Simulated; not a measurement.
# Heat capacity of Ir from its phonons

Iridium (Ir, space group Fm3̄m, No. 225), a = 3.871 Å. The phonons behind the curve were computed with PBE by density-functional perturbation theory on 4 × 4 × 4 wavevectors (a plane-wave cutoff of 420 eV and 24 × 24 × 24 k-points), at the computed lattice constants.

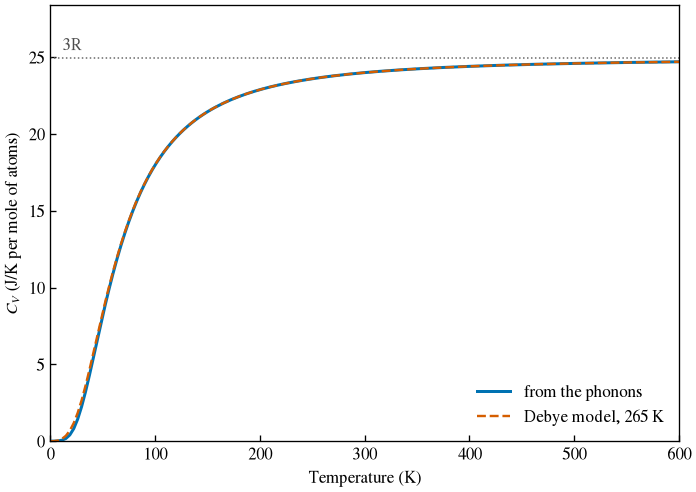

At 300 K the heat capacity is 24.0 J/K per mole of atoms, 96 % of the classical 3R = 24.9. It passes half of the classical value at 66 K. The highest phonon frequency is 191 cm⁻¹, which corresponds to 275 K: far below that temperature the stiffest modes are hardly excited. The dashed line is a Debye model with 265 K, taken from the second moment of the spectrum. It departs most near 30 K, where it is 0.4 J/K higher than the sum over the computed modes. The calculation is harmonic and at constant volume, so a measured heat capacity at constant pressure lies somewhat higher at high temperature.

Run time: 4.2 min on 4 threads of Arm Neoverse V2, shared host (DFPT phonons, PBE, Ir, 1 atom, k-mesh 24×24×24, cutoff 420 eV, q-mesh 4×4×4).
